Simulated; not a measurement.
# Density of states of TiC

TiC in the cubic space group Fm3̄m, a = 4.319 Å. Computed with PBE (a plane-wave cutoff of 1230 eV and 18 × 18 × 18 k-points); the density of states was taken on 28 × 28 × 28 k-points. Zero is the Fermi level.

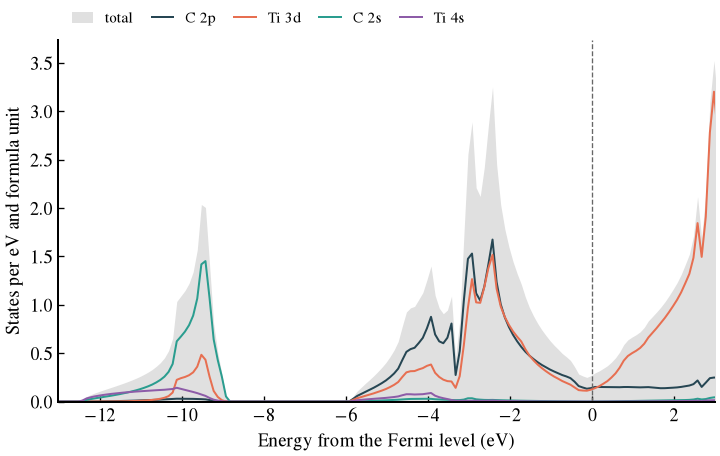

At the Fermi level lie 0.28 states per eV and formula unit, a mix of C 2p (52 %) and Ti 3d (46 %). The Fermi level lies at a dip of the curve, which within 1.5 eV rises to 0.88 below and 0.88 above. From the Fermi level filled states run without a break down to −5.8 eV; the lowest 1 eV of this range is a mix of C 2p (54 %), Ti 3d (32 %) and Ti 4s (10 %).

Cost of the run (SCF and DOS, PBE, TiC, 2 atoms, k-mesh 18×18×18, cutoff 1230 eV, dense mesh 28×28×28): 8.6 s of wall time on 4 threads of Arm Neoverse V2, shared host.
